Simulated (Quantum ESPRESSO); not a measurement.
# Bands of GaP along high-symmetry lines

GaP (space group R3̄m, No. 166), with a = 3.864 Å and c = 18.969 Å. The plot shows bands computed with PBEsol in Quantum ESPRESSO (a plane-wave cutoff of 612 eV and 6 × 6 × 6 k-points). Dots are the computed points. Zero is the top of the valence band.

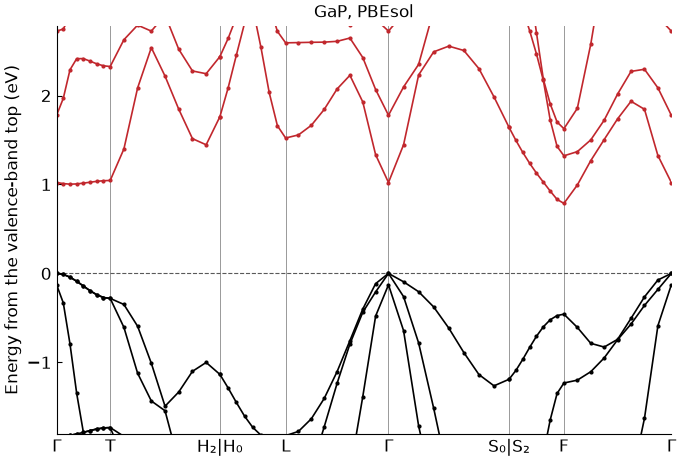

**Where on the path is the highest filled state?** At Γ.

**Where does the lowest empty state lie?** At F.

**Is the gap on this path direct, and how large is it?** Indirect, 0.79 eV; the smallest vertical gap is 1.02 eV.

PBEsol as a rule gives too small a gap, so the measured one is probably larger. This is not the usual form of GaP, which has the space group F4̄3m.

Cost of the run (Quantum ESPRESSO's pw.x, bands at fixed density, PBEsol, GaP, 4 atoms, cutoff 45 Ry): 45 s of wall time on 4 MPI ranks of Arm Neoverse V2, shared host. The earlier runs whose files it reads are not counted.

[This study's Quantum ESPRESSO runs used version 7.5.]
